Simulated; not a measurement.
# Relaxation around Bi on the S site in MgIn₂S₄

Bi on the S site in MgIn₂S₄, a crystal with space group Fd3̄m: charge state −1, in a supercell of 56 atoms. The atoms were relaxed with PBEsol.

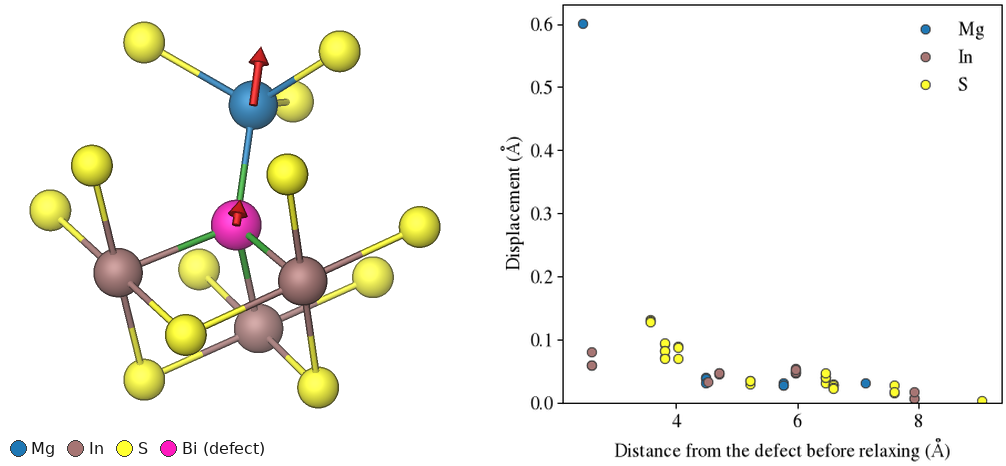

Left: the surroundings of the defect before relaxing, with arrows 2 times as long as the displacements. Right: how far each other atom moves.

The nearest neighbours of the Bi atom are one Mg and three In. Their distance from it grows from 2.58 to 2.81 Å on average. Bi itself leaves the site's centre by 0.27 Å. The largest displacement of another atom is 0.60 Å; beyond 5.4 Å, half the shortest distance between a defect and its periodic image, no atom moves by more than 0.06 Å.

Cost of the run (relaxation of atoms, PBEsol, Mg8In16BiS31, 56 atoms, charge -1, k-mesh 1×1×1, cutoff 420 eV): 2.8 min of wall time on 4 threads of Arm Neoverse V1, shared host.
